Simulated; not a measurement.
# Band structure of KCrO₂ by spin

KCrO₂ (space group R3̄m, No. 166), a = 3.068 Å and c = 17.635 Å. Computed with LDA+U (a plane-wave cutoff of 420 eV and 9 × 9 × 9 k-points). The cell of 4 atoms carries a moment of 3.00 μB. Zero is the Fermi level, the same for both spins.

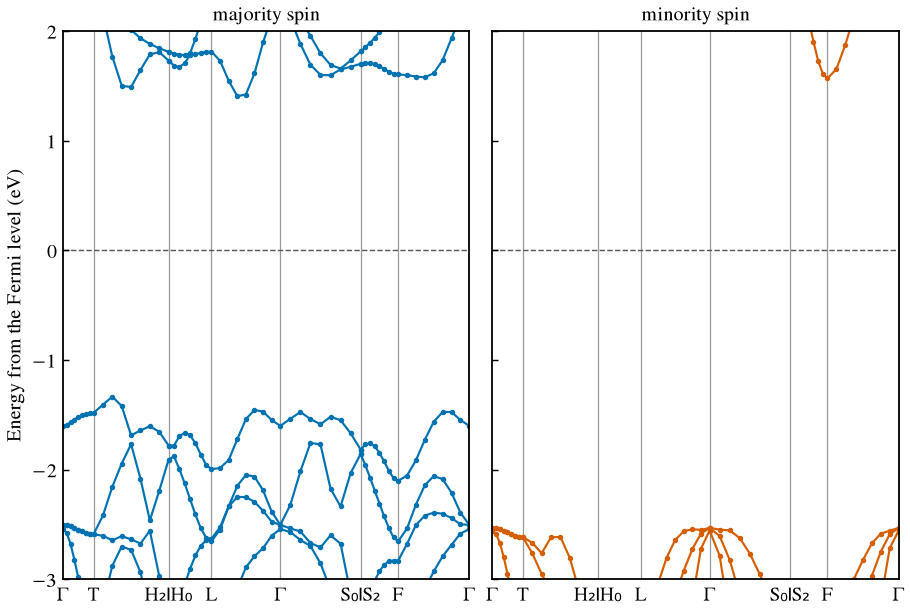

The majority spin has a gap of 2.74 eV at the Fermi level on these lines, from −1.33 to 1.41 eV. The minority spin has a gap of 4.10 eV at the Fermi level on these lines, from −2.53 to 1.57 eV. The bands are those of this one magnetic state; whether another order of the moments lies lower isn't tested here.

What the underlying runs cost (LDA+U, spin-polarised, KCrO2, 4 atoms, k-mesh 9×9×9, cutoff 420 eV), all on 2 threads of Intel Xeon Platinum 8559C (Emerald Rapids), shared host:

| run | dense mesh | wall time |
| --- | --- | --- |
| SCF | – | 6.6 s |
| SCF, dense-mesh levels and bands, from a saved state | 18×18×18 | 16 s |
